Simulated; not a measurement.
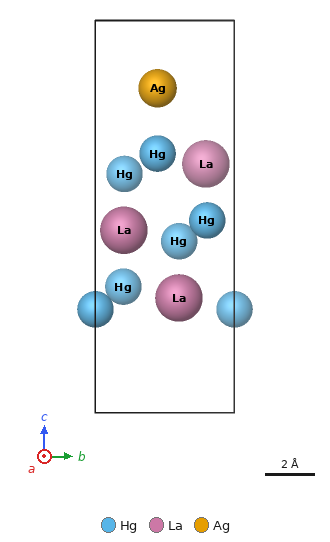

The structure (spheres-only view of the cell of the calculation, with the vacuum cut short, along the a axis).

# Single-point calculation of La3AgHg6 (part 1 of 2)

The run: single-point calculation of La3AgHg6 (slab, 10 atoms in the cell). Method and program: DFT, PBE, plane waves, PAW, no spin polarisation.

The structure derives from an entry of the Crystallography Open Database.

The program's output:
```
Warning: basis.ecutwfc = 350 eV is below the records' recommended 420 eV, and the density's cutoff is lower with it unless basis.ecutrho_ratio is high enough to keep the records' density cutoff: compare with a run at a higher cutoff
Engine: dft, aarch64-unknown-linux-gnu
Pseudopotentials: kind: paw
Pseudopotential: Hg, paw, valence charge 20, recommended cutoff 420 eV (normal), Hg.paw
Pseudopotential: La, paw, valence charge 11, recommended cutoff 420 eV (normal), La.paw
Pseudopotential: Ag, paw, valence charge 19, recommended cutoff 420 eV (normal), Ag.paw
Functional definition: PBE
  parameter kappa = 0.804
  parameter beta = 0.06672455060314922
  exchange = pbe_x(kappa = kappa, mu = beta*pi^2/3)
  correlation = pbe_c(beta = beta)
Crystal: 10 atoms, lattice volume = 739.449 Å³
Basis set: ecut = 350 eV, 11071 PW (Γ), exchange–correlation on 64×80×320 points (8 copies of the dense FFT grid, shifted against one another)
Bands: 104, of which v1, the nominal top of the filled ones, is band 86 counted from 1 (85 counted from 0)
Symmetry: 1 space group operations
Space group: P1 (ITA 1), of the structure as read, at distance tolerance 9.0e-5 Å
k-points: 16 of 30 (time reversal used)
Non-local potential: Hg, projectors of the file, l = 0: 3, l = 1: 2, l = 2: 2, l = 3: 1
Non-local potential: La, projectors of the file, l = 0: 3, l = 1: 2, l = 2: 2, l = 3: 3
Non-local potential: Ag, projectors of the file, l = 0: 3, l = 1: 2, l = 2: 2, l = 3: 1
PAW form: soft (Blöchl's): semilocal exchange-correlation on the pseudo side does not see the compensation charge
PAW one-centre angular grid: Hg, 590 points (default); XC on 64 Gauss nodes
PAW one-centre angular grid: La, 590 points (default); XC on 64 Gauss nodes
PAW one-centre angular grid: Ag, 590 points (default); XC on 64 Gauss nodes
Initial density: superposition of atomic densities (chi_scale 0.3, normalization cell, long waves kept whole (reshape's long-wave potential 1.49 eV rms))
Initial wavefunctions: pseudopotential atomic-orbital guess
Functional: x = pbe(κ = 0.804, μ = 0.2195149727645171), c = pbe(β = 0.06672455060314922)
SCF iter   1: F=—  HF=-109553.931673 eV  |F-HF|=—  |Δ(HF+E_count)|=         —  Δρ=7.24e-1  dr2=1.18e4  ethr=3.10e-3  p=-1.401 e·Å  D=-3.43e-1 V/Å  ΔV_dip=8.74 eV  dr2_dipole=2.32e3  V_vac-E_F(+/−)=13.85/5.12 eV  ⟨swp⟩=9.0  Hψ=7151  notcnv=0  defer=37
efield: sawtooth ramp at fractional position 0.9907 (placed from the atoms, in the widest stretch of the axis that holds none; the zero of the levels goes with the place), width 0.0400; the density the first Hamiltonian is built on has a dipole p = -1.401 e·Å; the dipole correction subtracts the counter field D = -3.43e-1 V/Å, which shifts the + side's vacuum level by +8.74 eV against the − side's; the planar-averaged density in the ramp window peaks in size at 1.0e-5 e/Å³
preconditioner: auto → Resta (q_TF=auto, 2.140 Å⁻¹)  ε∞=6.2  [insulator: Δε(μ)=0.021 eV  Ē_g=6.249 eV  σ=0.005 eV  W_gap=1.01  n_scr=118 (ndim 8)  ℏωp=14.2 eV  f_vac=0.572  D(μ)=-1.35/eV (n_scr^D=0)  ε∞_Penn≈6.2  vacuum switching on, ρ_ref=2.8e-3 e/Å³]
SCF iter   2: F=—  HF=-116814.931807 eV  |F-HF|=—  |Δ(HF+E_count)|=    7.26e3  S|Δr|=    0.00e0  Δρ=7.10e-1  dr2=1.35e5  ethr=3.10e-3  p=19.241 e·Å  D=4.71e0 V/Å  ΔV_dip=-120.06 eV  dr2_dipole=1.46e5  V_vac-E_F(+/−)=-19.67/100.39 eV  ⟨swp⟩=46.0  Hψ=76896  notcnv=39  defer=281  recentre
preconditioner: auto → LDOS  [insulator: Δε(μ)=0.004 eV  Ē_g=36.502 eV  σ=0.005 eV  W_gap=0.58  n_scr=118 (ndim 8)  ℏωp=15.4 eV  f_vac=0.559  D(μ)=54.30/eV (n_scr^D=604)  ε∞_Penn≈1.2  β→1.0]
SCF iter   3: F=—  HF=-109494.595567 eV  |F-HF|=—  |Δ(HF+E_count)|=    7.32e3  S|Δr|=    0.00e0  Δρ=2.94e-1  dr2=6.72e3  ethr=3.10e-3  p=-2.792 e·Å  D=-6.83e-1 V/Å  ΔV_dip=17.42 eV  dr2_dipole=3.62e3  V_vac-E_F(+/−)=17.08/-0.50 eV  ⟨swp⟩=29.2  Hψ=44890  notcnv=0  defer=183
SCF iter   4: F=—  HF=-109399.281196 eV  |F-HF|=—  |Δ(HF+E_count)|=    9.53e1  S|Δr|=    0.00e0  Δρ=1.51e-1  dr2=3.65e2  ethr=3.10e-3  p=-9.747 e·Å  D=-2.39e0 V/Å  ΔV_dip=60.82 eV  dr2_dipole=1.03e2  V_vac-E_F(+/−)=65.18/4.21 eV  ⟨swp⟩=24.6  Hψ=21708  notcnv=0  defer=254
SCF iter   5: F=—  HF=-109348.608186 eV  |F-HF|=—  |Δ(HF+E_count)|=    5.07e1  S|Δr|=    0.00e0  Δρ=1.14e-1  dr2=2.26e2  ethr=3.10e-3  p=-9.526 e·Å  D=-2.33e0 V/Å  ΔV_dip=59.44 eV  dr2_dipole=3.45e1  V_vac-E_F(+/−)=62.08/2.70 eV  ⟨swp⟩=11.1  Hψ=6607  notcnv=0  defer=274
SCF iter   6: F=—  HF=-109310.465058 eV  |F-HF|=—  |Δ(HF+E_count)|=    3.81e1  S|Δr|=    0.00e0  Δρ=9.34e-2  dr2=2.10e2  ethr=3.10e-3  p=-8.243 e·Å  D=-2.02e0 V/Å  ΔV_dip=51.43 eV  dr2_dipole=2.13e-1  V_vac-E_F(+/−)=54.11/2.89 eV  ⟨swp⟩=10.9  Hψ=5970  notcnv=0  defer=273
SCF iter   7: F=—  HF=-109260.090596 eV  |F-HF|=—  |Δ(HF+E_count)|=    5.04e1  S|Δr|=    0.00e0  Δρ=7.25e-2  dr2=1.28e2  ethr=3.10e-3  p=-3.179 e·Å  D=-7.78e-1 V/Å  ΔV_dip=19.84 eV  dr2_dipole=6.66e0  V_vac-E_F(+/−)=27.69/8.06 eV  ⟨swp⟩=10.9  Hψ=5328  notcnv=0  defer=227
SCF iter   8: F=—  HF=-109243.260566 eV  |F-HF|=—  |Δ(HF+E_count)|=    1.68e1  S|Δr|=    0.00e0  Δρ=5.59e-2  dr2=8.25e1  ethr=3.10e-3  p=-1.558 e·Å  D=-3.81e-1 V/Å  ΔV_dip=9.72 eV  dr2_dipole=1.30e1  V_vac-E_F(+/−)=17.79/8.25 eV  ⟨swp⟩=9.7  Hψ=4474  notcnv=0  defer=211
SCF iter   9: F=—  HF=-109235.489342 eV  |F-HF|=—  |Δ(HF+E_count)|=    7.77e0  S|Δr|=    0.00e0  Δρ=4.66e-2  dr2=4.08e1  ethr=3.10e-3  p=-1.236 e·Å  D=-3.02e-1 V/Å  ΔV_dip=7.71 eV  dr2_dipole=3.18e0  V_vac-E_F(+/−)=13.38/5.78 eV  ⟨swp⟩=7.6  Hψ=3383  notcnv=0  defer=203
SCF iter  10: F=—  HF=-109228.676862 eV  |F-HF|=—  |Δ(HF+E_count)|=    6.81e0  S|Δr|=    0.00e0  Δρ=2.69e-2  dr2=7.36e1  ethr=3.10e-3  p=0.829 e·Å  D=2.03e-1 V/Å  ΔV_dip=-5.17 eV  dr2_dipole=4.67e1  V_vac-E_F(+/−)=0.15/5.34 eV  ⟨swp⟩=13.2  Hψ=6282  notcnv=0  defer=206  recentre
SCF iter  11: F=—  HF=-109226.408887 eV  |F-HF|=—  |Δ(HF+E_count)|=    2.27e0  S|Δr|=    0.00e0  Δρ=2.81e-2  dr2=1.84e1  ethr=3.10e-3  p=-0.188 e·Å  D=-4.61e-2 V/Å  ΔV_dip=1.18 eV  dr2_dipole=4.74e0  V_vac-E_F(+/−)=5.78/4.64 eV  ⟨swp⟩=9.2  Hψ=3996  notcnv=0  defer=207
SCF iter  12: F=—  HF=-109227.866553 eV  |F-HF|=—  |Δ(HF+E_count)|=    1.46e0  S|Δr|=    0.00e0  Δρ=1.62e-2  dr2=1.67e2  ethr=3.10e-3  p=0.953 e·Å  D=2.33e-1 V/Å  ΔV_dip=-5.95 eV  dr2_dipole=1.82e2  V_vac-E_F(+/−)=-2.41/3.54 eV  ⟨swp⟩=13.9  Hψ=8347  notcnv=0  defer=233  recentre
SCF iter  13: F=—  HF=-109225.612682 eV  |F-HF|=—  |Δ(HF+E_count)|=    2.25e0  S|Δr|=    0.00e0  Δρ=2.73e-2  dr2=4.62e1  ethr=3.10e-3  p=0.699 e·Å  D=1.71e-1 V/Å  ΔV_dip=-4.36 eV  dr2_dipole=4.33e1  V_vac-E_F(+/−)=-1.30/3.09 eV  ⟨swp⟩=11.3  Hψ=6337  notcnv=0  defer=203
SCF iter  14: F=—  HF=-109222.804276 eV  |F-HF|=—  |Δ(HF+E_count)|=    2.81e0  S|Δr|=    0.00e0  Δρ=6.56e-3  dr2=4.21e0  ethr=3.10e-3  p=0.219 e·Å  D=5.35e-2 V/Å  ΔV_dip=-1.36 eV  dr2_dipole=2.35e0  V_vac-E_F(+/−)=2.28/3.67 eV  ⟨swp⟩=15.9  Hψ=9130  notcnv=0  defer=205
SCF iter  15: F=—  HF=-109222.498928 eV  |F-HF|=—  |Δ(HF+E_count)|=   3.05e-1  S|Δr|=    0.00e0  Δρ=3.18e-3  dr2=8.04e-1  ethr=2.45e-3  p=0.046 e·Å  D=1.12e-2 V/Å  ΔV_dip=-0.29 eV  dr2_dipole=4.40e-1  V_vac-E_F(+/−)=2.95/3.26 eV  ⟨swp⟩=7.9  Hψ=2972  notcnv=0  defer=197
SCF iter  16: F=—  HF=-109222.682614 eV  |F-HF|=—  |Δ(HF+E_count)|=   1.84e-1  S|Δr|=    0.00e0  Δρ=2.45e-3  dr2=5.73e-1  ethr=4.68e-4  p=0.382 e·Å  D=9.35e-2 V/Å  ΔV_dip=-2.38 eV  dr2_dipole=4.06e-3  V_vac-E_F(+/−)=0.62/2.95 eV  ⟨swp⟩=6.2  Hψ=2681  notcnv=0  defer=226
SCF iter  17: F=—  HF=-109222.549116 eV  |F-HF|=—  |Δ(HF+E_count)|=   1.33e-1  S|Δr|=    0.00e0  Δρ=1.08e-3  dr2=6.10e-2  ethr=3.33e-4  p=0.169 e·Å  D=4.13e-2 V/Å  ΔV_dip=-1.05 eV  dr2_dipole=1.22e-2  V_vac-E_F(+/−)=2.21/3.23 eV  ⟨swp⟩=6.6  Hψ=2248  notcnv=0  defer=203
SCF iter  18: F=—  HF=-109222.526181 eV  |F-HF|=—  |Δ(HF+E_count)|=   2.29e-2  S|Δr|=    0.00e0  Δρ=9.16e-4  dr2=2.81e-2  ethr=3.54e-5  p=0.091 e·Å  D=2.22e-2 V/Å  ΔV_dip=-0.57 eV  dr2_dipole=2.63e-2  V_vac-E_F(+/−)=2.80/3.36 eV  ⟨swp⟩=5.2  Hψ=3274  notcnv=0  defer=262
SCF iter  19: F=—  HF=-109222.523129 eV  |F-HF|=—  |Δ(HF+E_count)|=   3.05e-3  S|Δr|=    0.00e0  Δρ=4.71e-4  dr2=1.52e-2  ethr=1.63e-5  p=0.081 e·Å  D=1.99e-2 V/Å  ΔV_dip=-0.51 eV  dr2_dipole=1.73e-2  V_vac-E_F(+/−)=2.88/3.38 eV  ⟨swp⟩=5.8  Hψ=2878  notcnv=0  defer=242
SCF iter  20: F=—  HF=-109222.514534 eV  |F-HF|=—  |Δ(HF+E_count)|=   8.59e-3  S|Δr|=    0.00e0  Δρ=6.11e-4  dr2=7.34e-3  ethr=8.81e-6  p=0.009 e·Å  D=2.27e-3 V/Å  ΔV_dip=-0.06 eV  dr2_dipole=5.54e-3  V_vac-E_F(+/−)=3.35/3.40 eV  ⟨swp⟩=5.2  Hψ=3023  notcnv=0  defer=241
SCF iter  21: F=—  HF=-109222.512508 eV  |F-HF|=—  |Δ(HF+E_count)|=   2.03e-3  S|Δr|=    0.00e0  Δρ=3.77e-4  dr2=3.13e-3  ethr=4.26e-6  p=-0.018 e·Å  D=-4.42e-3 V/Å  ΔV_dip=0.11 eV  dr2_dipole=1.65e-3  V_vac-E_F(+/−)=3.52/3.40 eV  ⟨swp⟩=5.6  Hψ=3416  notcnv=0  defer=247
SCF iter  22: F=—  HF=-109222.511756 eV  |F-HF|=—  |Δ(HF+E_count)|=   7.53e-4  S|Δr|=    0.00e0  Δρ=2.31e-4  dr2=1.30e-3  ethr=1.82e-6  p=-0.057 e·Å  D=-1.39e-2 V/Å  ΔV_dip=0.35 eV  dr2_dipole=2.80e-6  V_vac-E_F(+/−)=3.75/3.40 eV  ⟨swp⟩=5.1  Hψ=3080  notcnv=0  defer=238
SCF iter  23: F=—  HF=-109222.511774 eV  |F-HF|=—  |Δ(HF+E_count)|=   1.83e-5  S|Δr|=    0.00e0  Δρ=1.93e-4  dr2=9.64e-4  ethr=7.54e-7  p=-0.060 e·Å  D=-1.46e-2 V/Å  ΔV_dip=0.37 eV  dr2_dipole=6.90e-6  V_vac-E_F(+/−)=3.76/3.39 eV  ⟨swp⟩=4.0  Hψ=2153  notcnv=0  defer=215
SCF iter  24: F=—  HF=-109222.511791 eV  |F-HF|=—  |Δ(HF+E_count)|=   1.69e-5  S|Δr|=    0.00e0  Δρ=1.74e-4  dr2=7.32e-4  ethr=5.61e-7  p=-0.061 e·Å  D=-1.49e-2 V/Å  ΔV_dip=0.38 eV  dr2_dipole=2.63e-5  V_vac-E_F(+/−)=3.77/3.39 eV  ⟨swp⟩=4.4  Hψ=2142  notcnv=0  defer=212
SCF iter  25: F=—  HF=-109222.511797 eV  |F-HF|=—  |Δ(HF+E_count)|=   6.74e-6  S|Δr|=    0.00e0  Δρ=1.08e-4  dr2=2.90e-4  ethr=4.26e-7  p=-0.061 e·Å  D=-1.50e-2 V/Å  ΔV_dip=0.38 eV  dr2_dipole=6.30e-6  V_vac-E_F(+/−)=3.77/3.39 eV  ⟨swp⟩=4.6  Hψ=2184  notcnv=0  defer=206
SCF iter  26: F=—  HF=-109222.511765 eV  |F-HF|=—  |Δ(HF+E_count)|=   3.26e-5  S|Δr|=    0.00e0  Δρ=7.52e-5  dr2=1.24e-4  ethr=1.69e-7  p=-0.061 e·Å  D=-1.49e-2 V/Å  ΔV_dip=0.38 eV  dr2_dipole=2.91e-7  V_vac-E_F(+/−)=3.77/3.39 eV  ⟨swp⟩=4.1  Hψ=2367  notcnv=0  defer=200
SCF iter  27: F=—  HF=-109222.511784 eV  |F-HF|=—  |Δ(HF+E_count)|=   1.92e-5  S|Δr|=    0.00e0  Δρ=6.12e-5  dr2=7.46e-5  ethr=7.19e-8  p=-0.061 e·Å  D=-1.49e-2 V/Å  ΔV_dip=0.38 eV  dr2_dipole=7.24e-8  V_vac-E_F(+/−)=3.77/3.39 eV  ⟨swp⟩=4.1  Hψ=2604  notcnv=0  defer=192
SCF iter  28: F=—  HF=-109222.511770 eV  |F-HF|=—  |Δ(HF+E_count)|=   1.42e-5  S|Δr|=    0.00e0  Δρ=3.79e-5  dr2=2.61e-5  ethr=4.34e-8  p=-0.061 e·Å  D=-1.49e-2 V/Å  ΔV_dip=0.38 eV  dr2_dipole=1.33e-9  V_vac-E_F(+/−)=3.77/3.39 eV  ⟨swp⟩=3.6  Hψ=2514  notcnv=0  defer=193
SCF iter  29: F=—  HF=-109222.511774 eV  |F-HF|=—  |Δ(HF+E_count)|=   4.12e-6  S|Δr|=    0.00e0  Δρ=2.53e-5  dr2=1.40e-5  ethr=1.52e-8  p=-0.060 e·Å  D=-1.48e-2 V/Å  ΔV_dip=0.38 eV  dr2_dipole=8.58e-8  V_vac-E_F(+/−)=3.77/3.39 eV  ⟨swp⟩=3.7  Hψ=2545  notcnv=0  defer=192
SCF iter  30: F=—  HF=-109222.511774 eV  |F-HF|=—  |Δ(HF+E_count)|=   1.94e-7  S|Δr|=    0.00e0  Δρ=1.73e-5  dr2=8.58e-6  ethr=8.12e-9  p=-0.060 e·Å  D=-1.48e-2 V/Å  ΔV_dip=0.38 eV  dr2_dipole=6.64e-7  V_vac-E_F(+/−)=3.77/3.39 eV  ⟨swp⟩=3.5  Hψ=2174  notcnv=0  defer=190
SCF iter  31: F=—  HF=-109222.511774 eV  |F-HF|=—  |Δ(HF+E_count)|=   9.11e-8  S|Δr|=    0.00e0  Δρ=1.20e-5  dr2=4.73e-6  ethr=4.99e-9  p=-0.060 e·Å  D=-1.48e-2 V/Å  ΔV_dip=0.38 eV  dr2_dipole=3.37e-7  V_vac-E_F(+/−)=3.77/3.39 eV  ⟨swp⟩=3.6  Hψ=2107  notcnv=0  defer=189
SCF iter  32: F=—  HF=-109222.511775 eV  |F-HF|=—  |Δ(HF+E_count)|=   5.21e-7  S|Δr|=    0.00e0  Δρ=8.08e-6  dr2=1.85e-6  ethr=2.75e-9  p=-0.060 e·Å  D=-1.48e-2 V/Å  ΔV_dip=0.38 eV  dr2_dipole=9.10e-8  V_vac-E_F(+/−)=3.77/3.39 eV  ⟨swp⟩=3.4  Hψ=2102  notcnv=0  defer=185
SCF iter  33: F=—  HF=-109222.511775 eV  |F-HF|=—  |Δ(HF+E_count)|=   2.05e-7  S|Δr|=    0.00e0  Δρ=6.13e-6  dr2=7.86e-7  ethr=1.08e-9  p=-0.060 e·Å  D=-1.48e-2 V/Å  ΔV_dip=0.38 eV  dr2_dipole=2.14e-8  V_vac-E_F(+/−)=3.77/3.39 eV  ⟨swp⟩=3.4  Hψ=2084  notcnv=0  defer=183
SCF iter  34: F=—  HF=-109222.511775 eV  |F-HF|=—  |Δ(HF+E_count)|=   1.29e-8  S|Δr|=    0.00e0  Δρ=3.68e-6  dr2=2.74e-7  ethr=4.57e-10  p=-0.060 e·Å  D=-1.48e-2 V/Å  ΔV_dip=0.38 eV  dr2_dipole=1.37e-10  V_vac-E_F(+/−)=3.77/3.39 eV  ⟨swp⟩=3.4  Hψ=2859  notcnv=0  defer=185
SCF iter  35: F=—  HF=-109222.511775 eV  |F-HF|=—  |Δ(HF+E_count)|=   2.03e-7  S|Δr|=    0.00e0  Δρ=2.42e-6  dr2=1.23e-7  ethr=1.59e-10  p=-0.060 e·Å  D=-1.48e-2 V/Å  ΔV_dip=0.38 eV  dr2_dipole=5.47e-9  V_vac-E_F(+/−)=3.77/3.39 eV  ⟨swp⟩=3.4  Hψ=2298  notcnv=0  defer=183
SCF iter  36: F=-109222.511775 eV  HF=-109222.511775 eV  |F-HF|=2.82e-8  |Δ(HF+E_count)|=   6.85e-8  S|Δr|=    0.00e0  Δρ=1.58e-6  dr2=4.98e-8  ethr=5.81e-11  p=-0.060 e·Å  D=-1.48e-2 V/Å  ΔV_dip=0.38 eV  dr2_dipole=2.64e-9  V_vac-E_F(+/−)=3.77/3.39 eV  ⟨swp⟩=29.1  Hψ=14562  notcnv=0
SCF 1 converged in 36 iterations: F = -109222.511775 eV  dr2 = 4.98e-8
  greatest PAW one-centre occupation: 1.000 electrons in one spin orbital (limit 2), on the Ag atom at site 9 (counted from 0), in its partial waves of l = 0
```

The run behind this (10 atoms in its input) took 2.6 min (wall time) on 4 threads of Arm Neoverse V2, with a peak memory of 1.8 GiB. Command: `dft run input.yaml --threads 4 --pin off --max-ram 10240MiB --backend cpu --events-out ev --progress --plain --runs-dir out`. The host was shared with other jobs. The program was a development build.
